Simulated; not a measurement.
# The band structure of TaSe₂

TaSe₂ (space group P3̄m1, No. 164), with a = 3.510 Å and c = 6.600 Å. The bands below were computed with LDA (a plane-wave cutoff of 420 eV and 12 × 12 × 4 k-points). Dots are the computed points. Zero is the Fermi level.

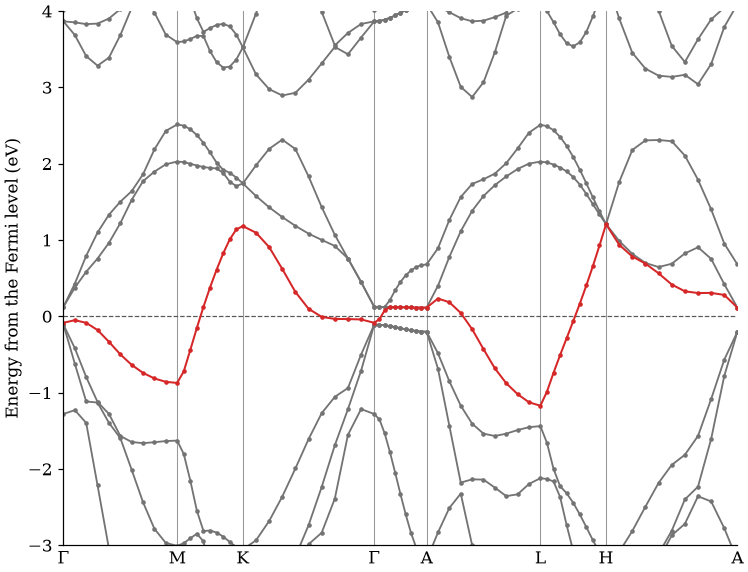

One band crosses the Fermi level on these lines, so there is no gap. It runs from −1.17 eV at L to 1.21 eV at H. The run leaves out spin–orbit coupling, which for Ta splits and shifts bands noticeably.

The run (SCF and bands, LDA, TaSe2, 3 atoms, k-mesh 12×12×4, cutoff 420 eV) took 6 s on 4 threads of Arm Neoverse V1, shared host.
